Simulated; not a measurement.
**Run report: TiHg, single-point calculation**

TiHg (2 atoms in the cell), computed with DFT r2SCAN, scalar-relativistic, plane waves, PAW, no spin polarisation.

The structure derives from an entry of the Crystallography Open Database. Figures and captions count atoms from 1; the log counts them from 0 in places.

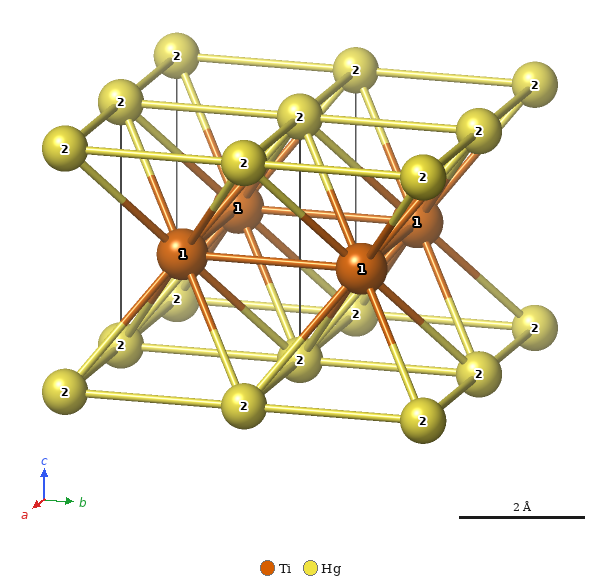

**Figure 1.** The input geometry (ball-and-stick view of the cell of the calculation, repeated 2 × 2 × 1, seen slightly off an axis; atoms are numbered from 1 in the order of the input). An atom can appear more than once, as a periodic image. Near neighbours in the periodic cell (some may lie outside the picture): Ti has 8 Hg at 2.93 Å and 4 Ti at 3.01 Å; Hg has 4 Hg at 3.01 Å and 8 Ti at 2.93 Å.

The input:
```yaml
crystal:
  lattice:
    - [3.009, 0.0, 0.0]
    - [0.0, 3.009, 0.0]
    - [0.0, 0.0, 4.041]
  atoms:
    - { symbol: Ti, position: [0.5, 0.5, 0.5] }
    - { symbol: Hg, position: [0.0, 0.0, 0.0] }
basis:
  ecutwfc: 500
kpoints:
  mp_grid: { grid: [6, 6, 4] }
hamiltonian:
  xc: r2scan
scf:
  occupations: { method: gaussian, width: 0.1 }
output:
  forces: true
  stress: true
  eigenvalues: true
```

Hardware: 1 thread of Arm Neoverse V2, 24 GiB of memory available, shared host.

Run as:
```bash
dft run input.yaml --threads 1 --pin off --max-ram 2560MiB --backend cpu --events-out ev --progress --plain --runs-dir out
```

Log:
```
Engine: dft, aarch64-unknown-linux-gnu
Pseudopotentials: kind: paw
Pseudopotential: Ti, paw, valence charge 12, recommended cutoff 500 eV (meta_gga), Ti.paw
Pseudopotential: Hg, paw, valence charge 20, recommended cutoff 500 eV (meta_gga), Hg.paw
Functional definition: r2SCAN
  parameter k0 = 0.174
  parameter k1 = 0.065
  parameter a1 = 4.9479
  exchange = r2scan_x(k0 = k0, k1 = k1, a1 = a1)
  correlation = r2scan_c
Crystal: 2 atoms, lattice volume = 36.588 Å³
Basis set: ecut = 500 eV, 959 PW (Γ), exchange–correlation on 96×96×120 points (64 copies of the dense FFT grid, shifted against one another)
Bands: 20, of which v1, the nominal top of the filled ones, is band 16 counted from 1 (15 counted from 0)
Symmetry: 16 space group operations
Space group: P4/mmm (ITA 123), of the structure as read, at distance tolerance 3.3e-5 Å
k-points: 30 of 144
Non-local potential: Ti, projectors of the file, l = 0: 3, l = 1: 2, l = 2: 3, l = 3: 1
Non-local potential: Hg, projectors of the file, l = 0: 3, l = 1: 2, l = 2: 2, l = 3: 1
PAW form: soft (Blöchl's): semilocal exchange-correlation on the pseudo side does not see the compensation charge
PAW frozen core: Ti, regenerated for the run's functional (the file was generated under x = pbe(κ = 0.804, μ = 0.2195149727645171), c = pbe(β = 0.06672455060314922))
PAW frozen core: Hg, regenerated for the run's functional (the file was generated under x = pbe(κ = 0.804, μ = 0.2195149727645171), c = pbe(β = 0.06672455060314922))
PAW one-centre angular grid: Ti, 590 points (default); XC on 160 Gauss nodes
PAW one-centre angular grid: Hg, 590 points (default); XC on 160 Gauss nodes
Initial density: superposition of atomic densities (neutral atoms: chi_scale 0, normalization atom), corrected by the library's trained network
Initial wavefunctions: pseudopotential atomic-orbital guess
Functional: x = r2scan, c = r2scan; τ floored in thin density (d = 2e-4 eV/Å³)
SCF iter   1: F=—  HF=-16332.288879 eV  |F-HF|=—  |Δ(HF+E_count)|=         —  Δρ=1.87e-2  dr2=1.97e-1  dr2_τ=2.09e-2  ethr=1.77e-3  ⟨swp⟩=4.1  Hψ=2283  notcnv=0
preconditioner: auto → Kerker (q_TF=auto, 2.668 Å⁻¹)  [metal: Δε(μ)=0.012 eV  Ē_g=8.203 eV  σ=0.100 eV  W_gap=0.07  n_scr=14 (ndim 8)  ℏωp=24.6 eV  f_vac=0.000  D(μ)=3.17/eV (n_scr^D=36)]
SCF iter   2: F=—  HF=-16332.288554 eV  |F-HF|=—  |Δ(HF+E_count)|=   3.24e-4  Δρ=6.20e-3  dr2=9.20e-3  dr2_τ=3.54e-3  ethr=6.16e-4  ⟨swp⟩=2.0  Hψ=960  notcnv=0  defer=1
SCF iter   3: F=—  HF=-16332.290135 eV  |F-HF|=—  |Δ(HF+E_count)|=   1.58e-3  Δρ=3.66e-3  dr2=3.17e-3  dr2_τ=2.64e-4  ethr=2.88e-5  ⟨swp⟩=2.8  Hψ=1017  notcnv=0  defer=1
SCF iter   4: F=—  HF=-16332.291411 eV  |F-HF|=—  |Δ(HF+E_count)|=   1.28e-3  Δρ=8.53e-4  dr2=3.02e-4  dr2_τ=1.47e-5  ethr=9.92e-6  ⟨swp⟩=2.5  Hψ=992  notcnv=0  defer=1
SCF iter   5: F=—  HF=-16332.291547 eV  |F-HF|=—  |Δ(HF+E_count)|=   1.35e-4  Δρ=3.15e-4  dr2=5.01e-5  dr2_τ=9.95e-7  ethr=9.45e-7  ⟨swp⟩=2.0  Hψ=821  notcnv=0  defer=1
SCF iter   6: F=—  HF=-16332.291608 eV  |F-HF|=—  |Δ(HF+E_count)|=   6.15e-5  Δρ=9.27e-5  dr2=3.44e-6  dr2_τ=1.40e-7  ethr=1.57e-7  ⟨swp⟩=2.0  Hψ=834  notcnv=0  defer=1
SCF iter   7: F=—  HF=-16332.291612 eV  |F-HF|=—  |Δ(HF+E_count)|=   3.97e-6  Δρ=4.07e-5  dr2=9.97e-7  dr2_τ=4.05e-8  ethr=1.08e-8  ⟨swp⟩=2.0  Hψ=846  notcnv=0  defer=1
SCF iter   8: F=-16332.291613 eV  HF=-16332.291613 eV  |F-HF|=1.33e-8  |Δ(HF+E_count)|=   2.56e-7  Δρ=7.97e-6  dr2=1.64e-8  dr2_τ=1.16e-9  ethr=3.13e-10  ⟨swp⟩=3.0  Hψ=2247  notcnv=0
SCF 1 converged in 8 iterations: F = -16332.291613 eV  dr2 = 1.64e-8
  greatest PAW one-centre occupation: 1.002 electrons in one spin orbital (limit 2), on the Hg atom at site 1 (counted from 0), in its partial waves of l = 0
SCF converged after 8 iterations
Free energy (F): -16332.291613 eV
Harris-Foulkes:  -16332.291613 eV  (|F-HF|=1.33e-8)
Internal energy: -16332.280155 eV  (E = F + TS)
E sigma→0 (E₀):  -16332.285884 eV
Entropy (-TS):   -0.011458 eV (-5.729 meV/atom)
Fermi energy:    16.567859 eV
--- Per-component energies (eV) ---
  E_band       = -521.663158
  E_kinetic    = 876.429464
  E_local      = -3133.240549  (includes V_loc(G=0)·N_el)
  E_nonlocal   = 78.842088
  E_hartree    = 1344.530492
  E_xc         = -302.798256
  E_vxc        = -425.433574  (∫ρ·V_xc dr)
  E_paw        = -11025.895990  (= ΣΔE_a)
  E_vpaw       = -636.864017  (= ΣTr[D̂ρ^β])
  E_aug_tail   = 0.000435  (compensation charges beyond the density's cutoff)
  E_vtau       = 29.546086  (kinetic-family band-sum trace: ∫τ·v_τ [+ j·A + Jᵃ·Aᵃ] dr)
  E_ewald      = -4169.745453
  E_core_change = -0.402385  (= ΣΔE_core)
  E_smearing   = -0.011458  (= −TS)
  E_closure    = 0.000000  (closes the sum)
  Σ components = -16332.291613   (vs F -16332.291613, Δ=0.00e0)
--- Forces (eV/Å), atoms counted from 1 ---
  atom   1  Ti     0.00000000    -0.00000000    -0.00000000
  atom   2  Hg    -0.00000000     0.00000000     0.00000000
  max |Σ_I F_I| component: 3.77e-29 eV/Å
--- Stress (GPa, compression-positive) ---
        0.978941      -0.000000       0.000000
       -0.000000       0.978941       0.000000
        0.000000       0.000000      -0.774818
  P = ⅓ Tr σ = 0.3944 GPa (3.944 kbar)
--- Band table (eV; the first three rows and the last of 30) ---
  k-point 0: bands = ["-101.3640", "-49.1540", "-49.1270", "-49.1270", "-42.8945", "-18.2769", "-17.8614", "-17.8614", "6.7069", "7.5351", "8.0077", "9.1656", "9.1656", "9.6431", "16.0528", "16.3547", "17.7568", "18.6707", "18.6707", "19.4342"]
  k-point 1: bands = ["-101.3639", "-49.1547", "-49.1269", "-49.1269", "-42.8937", "-18.2863", "-17.8616", "-17.8616", "7.0848", "7.5742", "8.4761", "9.1852", "9.1852", "9.6516", "14.1172", "15.8978", "17.5679", "18.2498", "18.2498", "19.3985"]
  k-point 2: bands = ["-101.3639", "-49.1553", "-49.1269", "-49.1269", "-42.8929", "-18.2958", "-17.8619", "-17.8619", "7.3888", "7.6141", "9.2052", "9.2052", "9.6603", "9.7560", "11.5815", "15.7456", "17.4988", "17.8949", "17.8949", "19.3628"]
  k-point 29: bands = ["-101.3610", "-49.1735", "-49.1735", "-49.1463", "-42.8380", "-18.2318", "-18.1007", "-18.1007", "7.7102", "8.2603", "8.2603", "9.4604", "10.3825", "14.5079", "14.8003", "14.8003", "17.8834", "18.4016", "19.8542", "22.5067"]
```

Results in brief:

```csv
quantity,value
outcome,converged
space group (tolerance 0.01 Å),P4/mmm (123)
electrons treated,32
free energy,−16332.2916 eV
Fermi energy,16.568 eV
gap on the k-point mesh,none (metallic)
pressure,0.39 GPa
largest force (length of the vector),under 0.001 eV/Å
wall time,4 s
peak memory,0.38 GiB
```

Notes:

Spin–orbit coupling is left out, which matters for Hg.
